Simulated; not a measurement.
# Heat capacity of Be₂C from its phonons

Be₂C (space group Fm3̄m, No. 225), a = 4.328 Å. The phonons behind the curve were computed with PBE from force constants that density-functional perturbation theory gave on 4 × 4 × 4 wavevectors (a plane-wave cutoff of 420 eV and 12 × 12 × 12 k-points), at the computed lattice constants.

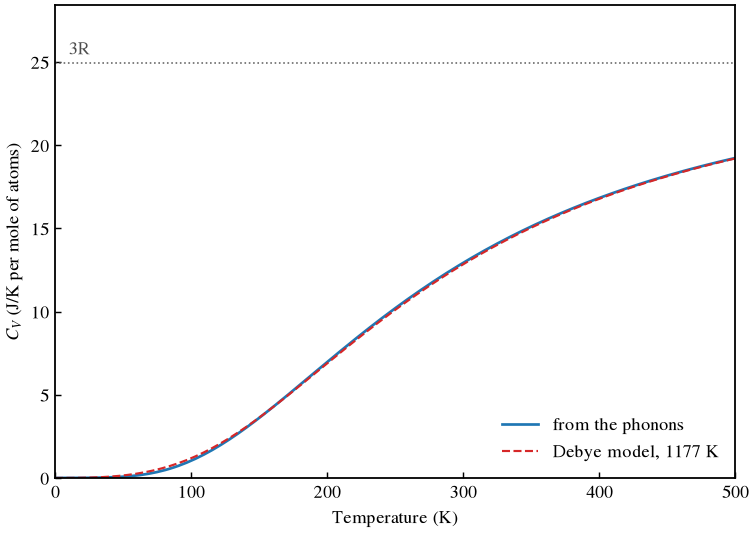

At 300 K the heat capacity is 12.9 J/K per mole of atoms, 52 % of the classical 3R = 24.9. It passes half of the classical value at 291 K. The highest phonon frequency is 961 cm⁻¹, which corresponds to 1382 K: far below that temperature the stiffest modes are hardly excited. The dashed line is a Debye model with 1177 K, taken from the second moment of the spectrum. It departs most near 88 K, where it is 0.2 J/K higher than the sum over the computed modes. All of this is harmonic, at constant volume.

The run (DFPT phonons, PBE, Be2C, 3 atoms, k-mesh 12×12×12, cutoff 420 eV, q-mesh 4×4×4) took 61 s on 4 threads of Arm Neoverse V1, shared host.
